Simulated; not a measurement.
# The crystal structure of SnS

SnS, orthorhombic, space group Aem2 (No. 39); a = 10.957 Å, b = 5.667 Å and c = 5.681 Å. The picture shows the structure after relaxing cell and atoms with LDA.

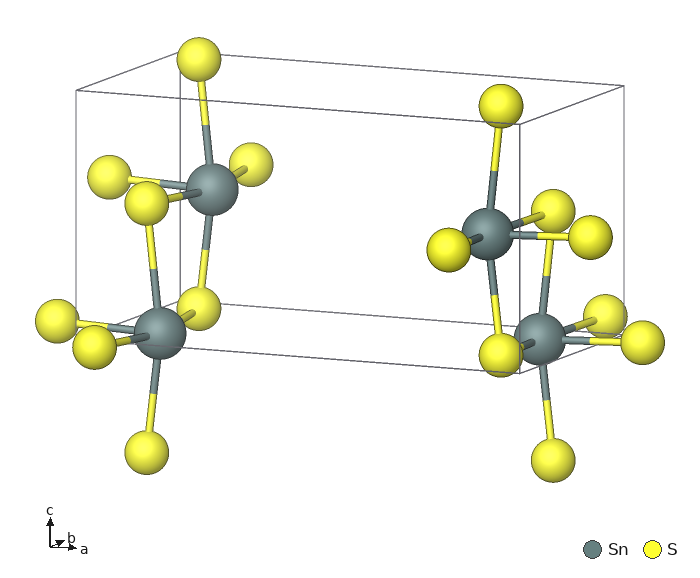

The frame is the conventional cell. Atoms beyond the cell are drawn where they complete the neighbours of those inside.

Around each Sn lie five S, at the corners of a distorted square pyramid, one at 2.54 Å and four at 2.76–2.96 Å. The SnS₅ square pyramids share edges and corners with one another. Each S is bound to five Sn. The bonds drawn link the atoms into layers; none run from one layer to the next.

With 4 formula units in a cell of 352.8 Å³ the density is 2.84 g/cm³. The run says nothing on whether this crystal structure is the stable one.

Cost of the run (cell relaxation, LDA, SnS, 4 atoms, k-mesh 4×8×8, cutoff 420 eV): 54 s of wall time on 2 threads of Intel Xeon 6975P-C (Granite Rapids), shared host.
